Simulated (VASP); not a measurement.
# Bands of LaTe₃ along high-symmetry lines, by element

LaTe₃, orthorhombic, space group Cmcm (No. 63), with a = 4.543 Å, b = 27.879 Å and c = 4.547 Å. Calculated in VASP with the PBEsol functional (7 × 7 × 7 k-points). The size of the dots shows how much of each state lies on each element, as shares of the weight projected on atoms.

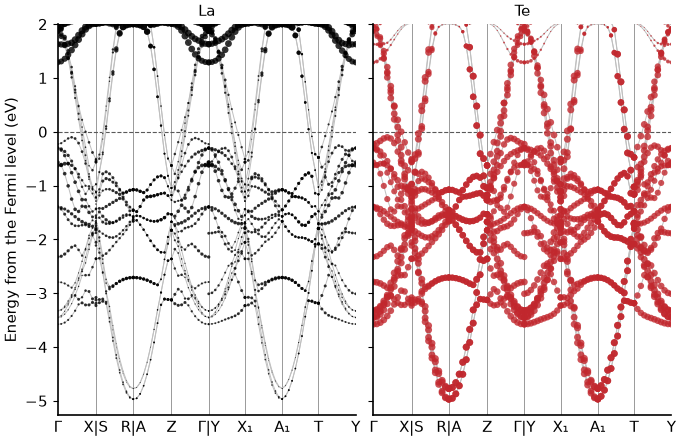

Within 0.3 eV of the Fermi level the states on these lines have 91 % of their weight on Te and 9 % on La. No spin–orbit coupling is included, which for Te changes the bands noticeably.

Run time: 2.7 min on 8 MPI ranks of Intel Xeon 6975P-C (Granite Rapids), shared host (VASP, SCF and bands, PBEsol, LaTe3, 8 atoms, k-mesh 7×7×7, cutoff 400 eV).
